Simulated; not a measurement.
# Absorption coefficient of Cs₂AgBiBr₆

Cs₂AgBiBr₆ (space group Fm3̄m, No. 225), a = 11.232 Å. The program computed the response with PBEsol and spin–orbit coupling, from independent transitions between the bands, on a mesh of 4 × 4 × 4 k-points with the bands interpolated in between, with Gaussian lines of 0.17 eV full width. The curve follows from the dielectric function.

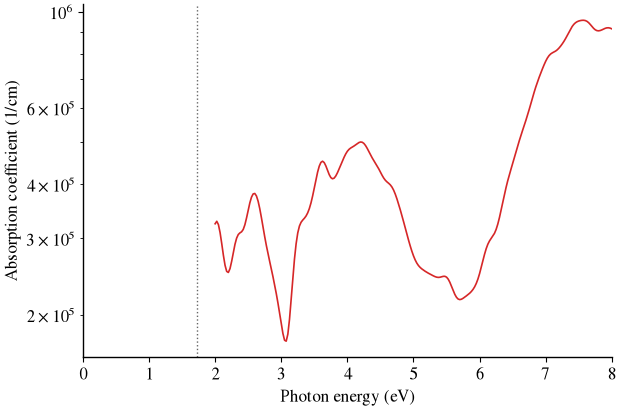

The dotted line marks the smallest vertical gap, 1.73 eV. The absorption curve is drawn from 2.0 eV on, since nearer the gap the width of the lines shapes it. At 3.0 eV the coefficient is 190000 per cm, so the intensity falls to 1/e within 52.4 nm.

Excitons are missing, so measured absorption is stronger near its onset. Local fields are left out too. The smallest gap of all, 0.97 eV, is indirect; the weak absorption that sets in there needs phonons and is missing here. PBEsol as a rule gives too small gaps, so direct absorption probably starts at a higher energy in the real crystal.

Run time: 8.2 min on 8 threads of Arm Neoverse V1, shared host (SCF, optical response and bands, PBEsol, spin-orbit, Cs2AgBiBr6, 10 atoms, k-mesh 4×4×4, cutoff 420 eV, dense mesh 4×4×4).
